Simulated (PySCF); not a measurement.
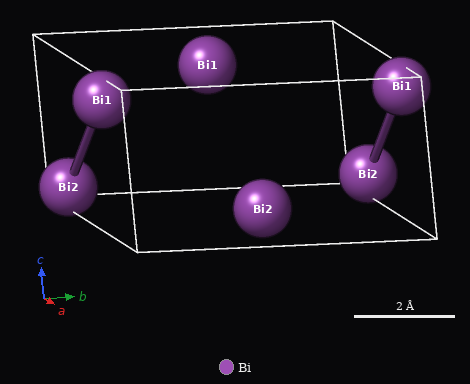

Fig. 1: The structure as given in the input (ball-and-stick view of the cell 2 times as large as that of the calculation, set on its symmetry axes, seen slightly off an axis; atoms are numbered from 1 in the order of the input). An atom can appear more than once, as a periodic image. Near neighbours in the periodic cell (some may lie outside the picture): Bi has 6 Bi at 3.21 to 3.45 Å.

# Bi: band-structure run

- system: Bi (C2/m, 2 atoms in the cell)
- method: Kohn-Sham DFT of a periodic cell in Gaussian orbitals, revTPSS, DZVP-MOLOPT-SR/GTH-PBE, no spin polarisation (PySCF 2.14.0)

The structure derives from a Materials Project entry. It belongs to a series of runs on one base structure; here: functional = revTPSS.

### Input
```python
import json
import numpy as np
from pyscf.pbc import gto, scf, dft, df

cell = gto.Cell()
cell.basis = 'DZVP-MOLOPT-SR-GTH-q5'
cell.pseudo = 'GTH-PBE-q5'
cell.fromfile('Bi.xyz')
cell.ke_cutoff = 50  # hartree
cell.exp_to_discard = 0.02
cell.precision = 1e-08
cell.space_group_symmetry = True
cell.symmorphic = False
cell.max_memory = 5040  # MB
cell.verbose = 4
cell.build()

res = {}
kpts = cell.make_kpts([4, 4, 6], space_group_symmetry=True, time_reversal_symmetry=True)
cell.space_group_symmetry = False  # the mesh holds the operations; no search on the supercells of the integral code
mf = dft.KRKS(cell, kpts, xc='MGGA_X_REVTPSS,MGGA_C_REVTPSS')
mf = mf.multigrid_numint()
mf = mf.smearing(sigma=0.00183747, method='fermi')  # hartree
mf.conv_tol = 1e-07
mf.max_cycle = 60

mf.kernel()
res.update(converged=bool(mf.converged), e_tot=mf.e_tot, nelec=cell.nelectron, nao=cell.nao, mesh=list(map(int, cell.mesh)), a=cell.lattice_vectors().tolist(), coords=cell.atom_coords().tolist(),
           mo_energy=[np.real(x).tolist() for x in mf.mo_energy], mo_occ=[np.real(x).tolist() for x in mf.mo_occ])
res.update(e_free=mf.e_free, e_zero=mf.e_zero)
res.update(kpts=kpts.kpts_scaled_ibz.tolist(), weights=kpts.weights_ibz.tolist())
res['parts'] = {k: float(np.real(v)) for k, v in mf.scf_summary.items() if np.isscalar(v)}
json.dump(res, open('results.json', 'w'))
if not mf.converged:
    raise SystemExit('SCF not converged')

print('levels (eV)')
for i, kp in enumerate(res['kpts'][:40]):
    print('k %7.4f %7.4f %7.4f  ' % tuple(kp), ' '.join('%.3f' % (x * 27.211386) for x in res['mo_energy'][i][:10]))

mf = mf.to_khf()  # unfold to the whole mesh
kpts = mf.kpts
# Mulliken populations
dm, s = np.asarray(mf.make_rdm1()), np.asarray(mf.get_ovlp())
sites = cell.aoslice_by_atom()[:, 2:]
tot = np.einsum('kij,kji->i', dm, s).real / len(kpts)
res['mulliken'] = [cell.atom_charge(i) - tot[a0:a1].sum() for i, (a0, a1) in enumerate(sites)]
print('Mulliken charges', np.round(res['mulliken'], 5))

scaled = np.array([[0.0, 0.0, 0.0], [-0.140014, -0.140014, -0.096999], [-0.280027, -0.280027, -0.193997], [-0.420041, -0.420041, -0.290996], [-0.560055, -0.560055, -0.387995], [-0.29234, -0.29234, -0.575016], [-0.359269, -0.359269, -0.403261], [-0.426197, -0.426197, -0.231505], [-0.493126, -0.493126, -0.05975], [-0.560055, -0.560055, 0.112005], [-0.626983, -0.626983, 0.283761], [-0.693912, -0.693912, 0.455516], [-0.76084, -0.76084, 0.627271], [-0.827769, -0.827769, 0.799027], [-0.620827, -0.620827, 0.72427], [-0.413884, -0.413884, 0.649513], [-0.206942, -0.206942, 0.574757], [0.0, 0.0, 0.5], [-0.166667, 0.166667, 0.5], [-0.333333, 0.333333, 0.5], [-0.5, 0.5, 0.5], [-0.70766, 0.29234, 0.575016], [-0.172231, 0.827769, -0.799027], [-0.439945, 0.560055, -0.612005], [-0.454959, 0.545041, -0.459004], [-0.469973, 0.530027, -0.306003], [-0.484986, 0.515014, -0.153001], [-0.5, 0.5, 0.0], [-0.333333, 0.333333, 0.0], [-0.166667, 0.166667, 0.0], [0.0, 0.0, 0.0], [-0.083333, 0.0, -0.083333], [-0.166667, 0.0, -0.166667], [-0.25, 0.0, -0.25], [-0.333333, 0.0, -0.333333], [-0.416667, 0.0, -0.416667], [-0.5, 0.0, -0.5], [-0.5, 0.0, 0.0], [-0.25, 0.0, 0.0], [0.0, 0.0, 0.0]])  # GYFHZIF1,H1Y1XGN,MG
e_kn = mf.get_bands(cell.get_abs_kpts(scaled))[0]
res.update(band_k=np.asarray(scaled).tolist(), bands=np.asarray(e_kn).real.tolist())
for kp, e in zip(scaled, np.asarray(e_kn).real):
    print('k %7.4f %7.4f %7.4f  ' % tuple(kp), ' '.join('%8.3f' % (x * 27.211386) for x in e[:11]))
res['done'] = True
json.dump(res, open('results.json', 'w'))
```

### File Bi.xyz
```
2
Lattice="3.4885980000 -3.1325780000 0.0000000000 3.4885980000 3.1325780000 0.0000000000 -1.2602350000 0.0000000000 3.1135500000" Properties=species:S:1:pos:R:3 pbc="T T T"
Bi     4.1737513922      0.0000000000      2.6695017261
Bi     1.5432096078      0.0000000000      0.4440482739
```

Hardware: 4 threads of Intel Xeon @ 2.50GHz (Skylake/Cascade Lake), 189 GiB of memory available, shared host.

Run as:
```bash
OMP_NUM_THREADS=4 python -u run.py > log
```

### The program's output
```
Discarded 0 diffused primitive functions, 0 contracted functions
time reversal: False
k-points in IBZ                         weights
  0:  0.000000,  0.000000,  0.000000    1/96
  1:  0.000000,  0.000000,  0.500000    1/96
  2:  0.000000,  0.000000,  0.666667    2/96
  3:  0.000000,  0.000000,  0.833333    2/96
  4:  0.500000, -0.000000,  0.000000    2/96
  5:  0.500000, -0.000000,  0.500000    2/96
  6:  0.500000, -0.000000,  0.666667    4/96
  7:  0.500000, -0.000000,  0.833333    4/96
  8:  0.500000,  0.500000,  0.000000    1/96
  9:  0.500000,  0.500000,  0.500000    1/96
 10:  0.500000,  0.500000,  0.666667    2/96
 11:  0.500000,  0.500000,  0.833333    2/96
 12:  0.750000, -0.000000,  0.000000    4/96
 13:  0.750000, -0.000000,  0.166667    4/96
 14:  0.750000, -0.000000,  0.333333    4/96
 15:  0.750000, -0.000000,  0.500000    4/96
 16:  0.750000, -0.000000,  0.666667    4/96
 17:  0.750000, -0.000000,  0.833333    4/96
 18:  0.750000,  0.250000,  0.000000    2/96
 19:  0.750000,  0.250000,  0.500000    2/96
 20:  0.750000,  0.250000,  0.666667    4/96
 21:  0.750000,  0.250000,  0.833333    4/96
 22:  0.750000,  0.500000,  0.000000    4/96
 23:  0.750000,  0.500000,  0.166667    4/96
 24:  0.750000,  0.500000,  0.333333    4/96
 25:  0.750000,  0.500000,  0.500000    4/96
 26:  0.750000,  0.500000,  0.666667    4/96
 27:  0.750000,  0.500000,  0.833333    4/96
 28:  0.750000,  0.750000,  0.000000    2/96
 29:  0.750000,  0.750000,  0.166667    2/96
 30:  0.750000,  0.750000,  0.333333    2/96
 31:  0.750000,  0.750000,  0.500000    2/96
 32:  0.750000,  0.750000,  0.666667    2/96
 33:  0.750000,  0.750000,  0.833333    2/96

******** <class 'pyscf.pbc.scf.smearing.SmearingKsymAdaptedKRKS'> ********
method = SmearingKsymAdaptedKRKS
initial guess = minao
damping factor = 0
level_shift factor = 0
DIIS = <class 'pyscf.scf.diis.CDIIS'>
diis_start_cycle = 1
diis_space = 8
diis_damp = 0
SCF conv_tol = 1e-07
SCF conv_tol_grad = None
SCF max_cycles = 60
direct_scf = True
direct_scf_tol = 1e-13

******** PBC SCF flags ********
N kpts (BZ) = 96
N kpts (IBZ) = 34
Exchange divergence treatment (exxdiv) = ewald
    madelung (= occupied orbital energy shift) = 0.08087949539813358
    Total energy shift due to Ewald probe charge = -1/2 * Nelec*madelung = -0.404397476991
DF object = <pyscf.pbc.df.fft.FFTDF object>
XC functionals = MGGA_X_REVTPSS,MGGA_C_REVTPSS
small_rho_cutoff = 0
Uniform grid, mesh = [31 31 23]
Set gradient conv threshold to 0.000316228
nelec by numeric integration = 9.999999999999995
init E= -10.950895464849
    sigma = 0.00183747  Optimized mu = 0.228247649124  entropy = 0.172098299893
nelec by numeric integration = 10.00000000000002
    Total E(T) = -11.0461939583793  Free energy = -11.0465101838424  E0 = -11.0463520711109
cycle= 1 E= -11.0461939583793  delta_E= -0.0953  |g|= 0.0903  |ddm|= 14.1
    sigma = 0.00183747  Optimized mu = 0.218421883229  entropy = 0.192393591537
nelec by numeric integration = 10.00000000000002
    Total E(T) = -11.0464705762716  Free energy = -11.0468240937242  E0 = -11.0466473349979
cycle= 2 E= -11.0464705762716  delta_E= -0.000277  |g|= 0.015  |ddm|= 1.12
    sigma = 0.00183747  Optimized mu = 0.219082522646  entropy = 0.189528274075
nelec by numeric integration = 10.000000000000014
    Total E(T) = -11.0464823159221  Free energy = -11.0468305684398  E0 = -11.046656442181
cycle= 3 E= -11.0464823159221  delta_E= -1.17e-05  |g|= 0.00799  |ddm|= 0.151
    sigma = 0.00183747  Optimized mu = 0.219069263963  entropy = 0.189231097456
nelec by numeric integration = 10.000000000000018
    Total E(T) = -11.0464844890424  Free energy = -11.046832195507  E0 = -11.0466583422747
cycle= 4 E= -11.0464844890424  delta_E= -2.17e-06  |g|= 0.00121  |ddm|= 0.0391
    sigma = 0.00183747  Optimized mu = 0.219056518078  entropy = 0.189446857856
nelec by numeric integration = 10.000000000000016
    Total E(T) = -11.046484131799  Free energy = -11.0468322347169  E0 = -11.046658183258
cycle= 5 E= -11.046484131799  delta_E= 3.57e-07  |g|= 5.96e-05  |ddm|= 0.0062
    sigma = 0.00183747  Optimized mu = 0.219055971007  entropy = 0.18942340375
nelec by numeric integration = 10.000000000000016
    Total E(T) = -11.0464841750673  Free energy = -11.046832234889  E0 = -11.0466582049781
cycle= 6 E= -11.0464841750673  delta_E= -4.33e-08  |g|= 2.2e-06  |ddm|= 0.00104
    sigma = 0.00183747  Optimized mu = 0.219056019861  entropy = 0.189423387305
```

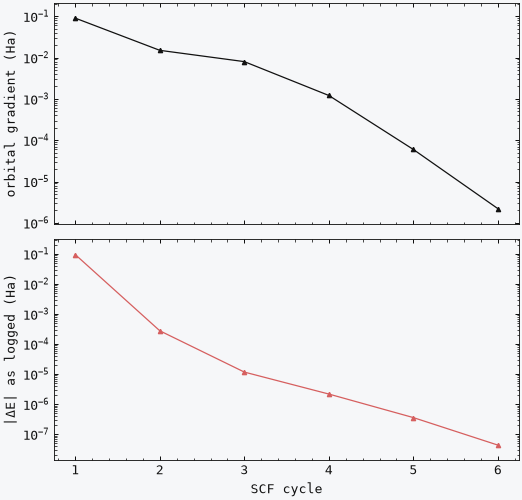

Fig. 2: Convergence of the self-consistent field: orbital gradient and size of the energy change against the SCF cycle. The residual falls at every step.

```
nelec by numeric integration = 10.000000000000018
    Total E(T) = -11.0464841750977  Free energy = -11.0468322348892  E0 = -11.0466582049934
Extra cycle  E= -11.0464841750977  delta_E= -3.04e-11  |g|= 1.1e-06  |ddm|= 1.99e-05
converged SCF energy = -11.0464841750977
levels (eV)
k  0.0000  0.0000  0.0000   -7.193 -3.265 2.940 3.222 8.768 9.158 9.830 10.180 10.315 14.571
k  0.0000  0.0000  0.5000   -4.876 -3.075 2.003 3.528 4.400 7.240 7.482 7.574 12.975 13.570
k  0.0000  0.0000  0.6667   -5.785 -2.933 3.253 3.848 4.605 5.975 8.167 8.442 11.776 13.292
k  0.0000  0.0000  0.8333   -6.844 -3.142 3.179 3.807 6.682 8.099 8.860 9.277 9.895 14.830
k  0.5000 -0.0000  0.0000   -5.770 -5.576 4.820 5.019 5.256 5.329 9.511 10.636 14.251 15.650
k  0.5000 -0.0000  0.5000   -4.595 -3.177 1.647 2.909 4.219 6.984 7.953 8.233 12.407 13.128
k  0.5000 -0.0000  0.6667   -5.100 -3.840 2.732 3.866 4.578 6.421 7.708 8.468 11.921 13.750
k  0.5000 -0.0000  0.8333   -5.693 -4.970 3.978 4.846 5.724 6.779 6.967 8.548 14.020 16.273
k  0.5000  0.5000  0.0000   -5.385 -5.123 0.975 0.984 9.203 9.927 11.246 11.578 15.985 17.297
k  0.5000  0.5000  0.5000   -4.286 -3.425 2.147 3.151 3.748 5.587 7.036 7.671 12.862 15.125
k  0.5000  0.5000  0.6667   -4.681 -3.950 2.642 2.691 3.977 5.050 8.756 9.531 14.307 15.178
k  0.5000  0.5000  0.8333   -5.200 -4.784 1.417 1.611 6.015 8.735 10.862 11.021 16.459 16.898
k  0.7500 -0.0000  0.0000   -6.821 -4.127 3.535 3.645 7.221 7.717 9.772 10.612 10.878 14.871
k  0.7500 -0.0000  0.1667   -6.639 -3.561 3.255 4.149 6.715 7.700 8.448 8.896 10.534 14.740
k  0.7500 -0.0000  0.3333   -5.769 -2.892 3.264 4.146 4.194 5.596 8.322 9.022 11.596 12.437
k  0.7500 -0.0000  0.5000   -4.754 -3.088 1.611 3.331 5.076 5.518 8.424 8.545 11.993 12.834
k  0.7500 -0.0000  0.6667   -5.129 -3.849 2.460 4.506 4.805 5.691 7.535 9.096 13.044 13.341
k  0.7500 -0.0000  0.8333   -6.257 -4.219 3.426 4.954 5.681 6.830 7.639 9.111 12.352 16.046
k  0.7500  0.2500  0.0000   -6.406 -4.565 1.851 4.410 6.419 9.754 10.030 10.181 12.525 14.832
k  0.7500  0.2500  0.5000   -4.228 -3.705 1.845 2.142 6.261 7.368 7.617 7.940 12.036 12.651
k  0.7500  0.2500  0.6667   -5.037 -3.939 2.984 3.524 4.593 6.514 7.573 8.830 13.083 14.305
k  0.7500  0.2500  0.8333   -6.035 -4.389 2.456 4.611 6.157 7.120 7.982 9.689 13.075 15.938
k  0.7500  0.5000  0.0000   -5.594 -5.367 2.083 2.228 8.792 8.965 9.459 10.277 14.955 16.350
k  0.7500  0.5000  0.1667   -5.619 -4.846 2.758 3.491 6.938 7.034 7.888 9.369 14.524 15.986
k  0.7500  0.5000  0.3333   -5.103 -3.811 3.149 3.861 4.668 5.882 7.014 8.629 11.801 12.669
k  0.7500  0.5000  0.5000   -4.468 -3.263 1.787 3.004 4.559 5.065 8.138 8.846 11.354 12.978
k  0.7500  0.5000  0.6667   -4.671 -3.981 2.284 2.728 3.996 5.208 9.715 10.275 13.725 14.185
k  0.7500  0.5000  0.8333   -5.293 -4.921 1.793 2.361 5.923 8.549 10.133 10.351 15.476 16.743
k  0.7500  0.7500  0.0000   -6.493 -4.378 1.761 4.103 6.441 9.347 10.541 10.606 12.221 14.870
k  0.7500  0.7500  0.1667   -6.482 -3.727 2.517 5.193 5.897 7.575 7.787 9.826 11.201 14.387
k  0.7500  0.7500  0.3333   -5.788 -2.794 3.789 4.024 4.331 5.088 8.080 8.080 11.455 11.486
k  0.7500  0.7500  0.5000   -4.840 -2.766 2.013 3.641 3.937 4.404 7.805 8.719 13.203 13.308
k  0.7500  0.7500  0.6667   -4.823 -3.824 2.465 2.661 3.376 6.153 9.658 9.677 13.782 15.680
k  0.7500  0.7500  0.8333   -5.822 -4.414 1.811 3.144 5.741 8.076 9.575 10.761 14.287 16.314
Mulliken charges [-0.  0.]
nelec by numeric integration = 10.000000000000018
k  0.0000  0.0000  0.0000     -7.193   -3.265    2.940    3.222    8.768    9.158    9.830   10.180   10.315   14.571   15.865
k -0.1400 -0.1400 -0.0970     -6.732   -3.874    2.334    5.072    5.819    7.834   10.095   10.133   10.897   15.575   17.042
k -0.2800 -0.2800 -0.1940     -5.497   -4.462    1.778    2.613    5.085    8.675    9.494   10.851   15.422   15.862   17.505
k -0.4200 -0.4200 -0.2910     -4.685   -4.205    2.134    2.138    3.526    6.429    9.867   11.023   14.856   15.658   18.407
k -0.5601 -0.5601 -0.3880     -4.736   -3.488    2.692    3.328    3.859    5.365    7.706    7.794   12.584   14.804   16.316
k -0.2923 -0.2923 -0.5750     -5.140   -2.702    2.710    3.666    4.065    4.695    7.399    8.470   11.446   12.781   15.041
k -0.3593 -0.3593 -0.4033     -4.475   -3.445    2.114    3.064    3.093    4.730    8.480   10.086   13.255   15.192   16.648
k -0.4262 -0.4262 -0.2315     -4.900   -4.522    1.716    1.719    4.482    7.727   10.650   11.283   15.932   16.121   18.618
k -0.4931 -0.4931 -0.0597     -5.355   -5.081    1.029    1.050    8.247   10.355   11.218   11.535   15.790   17.717   18.358
k -0.5601 -0.5601  0.1120     -5.275   -4.969    1.156    1.172    6.954   10.203   11.269   11.458   16.712   17.865   18.098
k -0.6270 -0.6270  0.2838     -4.747   -4.200    2.060    2.079    3.457    6.866   10.172   10.964   15.100   15.845   17.963
k -0.6939 -0.6939  0.4555     -4.607   -3.053    1.958    3.388    3.534    4.401    8.051    9.323   13.137   14.294   15.843
k -0.7608 -0.7608  0.6273     -5.581   -2.608    3.380    3.999    4.077    4.825    7.746    8.304   11.613   11.770   14.568
k -0.8278 -0.8278  0.7990     -6.637   -3.128    3.195    4.120    6.628    7.048    8.181    9.395    9.973   13.395   14.901
k -0.6208 -0.6208  0.7243     -5.509   -3.802    2.620    3.929    5.319    5.625    7.596    9.053   13.337   13.759   15.544
k -0.4139 -0.4139  0.6495     -4.497   -3.857    2.366    2.626    3.099    5.272    8.975   10.578   13.794   15.456   17.492
k -0.2069 -0.2069  0.5748     -4.699   -3.248    1.834    3.488    4.016    4.805    8.550    9.094   13.276   14.518   15.542
k  0.0000  0.0000  0.5000     -4.876   -3.075    2.003    3.528    4.400    7.240    7.482    7.574   12.975   13.570   14.235
k -0.1667  0.1667  0.5000     -4.568   -3.391    1.672    2.650    6.335    6.717    7.704    8.284   12.126   12.480   13.041
k -0.3333  0.3333  0.5000     -4.004   -3.849    1.890    2.300    5.632    6.050    7.722    8.244   12.102   12.504   13.715
k -0.5000  0.5000  0.5000     -4.286   -3.425    2.147    3.151    3.748    5.587    7.036    7.671   12.862   15.125   15.293
k -0.7077  0.2923  0.5750     -5.140   -2.702    2.710    3.666    4.065    4.695    7.399    8.470   11.446   12.781   15.041
k -0.1722  0.8278 -0.7990     -6.637   -3.128    3.195    4.120    6.628    7.048    8.181    9.395    9.973   13.395   14.901
k -0.4399  0.5601 -0.6120     -4.736   -3.488    2.692    3.328    3.859    5.365    7.706    7.794   12.584   14.804   16.316
k -0.4550  0.5450 -0.4590     -4.312   -3.436    2.076    3.464    3.582    4.808    7.313    8.581   12.661   15.289   15.675
k -0.4700  0.5300 -0.3060     -4.683   -4.140    2.329    2.478    3.690    5.782    9.359   10.371   14.757   15.390   16.848
k -0.4850  0.5150 -0.1530     -5.192   -4.851    1.328    1.423    6.227    9.146   11.124   11.183   16.874   16.880   18.009
k -0.5000  0.5000  0.0000     -5.385   -5.123    0.975    0.984    9.203    9.927   11.246   11.578   15.985   17.297   17.827
k -0.3333  0.3333  0.0000     -5.860   -5.012    1.379    2.687    8.420    9.521   10.072   10.567   14.708   15.340   16.262
k -0.1667  0.1667  0.0000     -6.848   -4.013    2.431    4.674    6.426    9.558   10.042   10.230   10.633   14.553   15.457
k  0.0000  0.0000  0.0000     -7.193   -3.265    2.940    3.222    8.768    9.158    9.830   10.180   10.315   14.571   15.865
k -0.0833  0.0000 -0.0833     -7.050   -3.416    2.993    3.585    8.012    8.907    9.183    9.529   10.042   15.299   15.794
k -0.1667  0.0000 -0.1667     -6.537   -3.755    3.193    4.547    6.064    7.336    8.014    9.394   11.066   15.381   16.577
k -0.2500  0.0000 -0.2500     -5.729   -4.078    3.310    4.623    5.516    6.049    6.957    9.036   13.129   15.160   15.325
k -0.3333  0.0000 -0.3333     -4.845   -4.169    2.413    4.736    4.756    5.297    7.952    8.832   12.390   13.758   16.036
k -0.4167  0.0000 -0.4167     -4.600   -3.563    1.734    3.554    4.391    6.192    8.291    8.600   12.078   13.172   14.386
k -0.5000  0.0000 -0.5000     -4.595   -3.177    1.647    2.909    4.219    6.984    7.953    8.233   12.407   13.128   14.256
k -0.5000  0.0000  0.0000     -5.770   -5.576    4.820    5.019    5.256    5.329    9.511   10.636   14.251   15.650   15.922
k -0.2500  0.0000  0.0000     -6.821   -4.127    3.535    3.645    7.221    7.717    9.772   10.612   10.878   14.871   16.178
k  0.0000  0.0000  0.0000     -7.193   -3.265    2.940    3.222    8.768    9.158    9.830   10.180   10.315   14.571   15.865
```

### Results in brief

| quantity | value |
| --- | --- |
| outcome | converged |
| space group (tolerance 0.01 Å) | C2/m (12) |
| electrons treated | 10 |
| free energy | −300.5996 eV |
| total energy | −300.5901 eV |
| Fermi energy | 5.961 eV |
| gap on the k-point mesh | none (metallic) |
| wall time | 3.5 min (CPU time 13 min) |
| peak memory | 4.8 GiB |

### Remarks

Points of doubt noted for this run: coarse mesh. Spin–orbit coupling is left out, which matters for Bi.
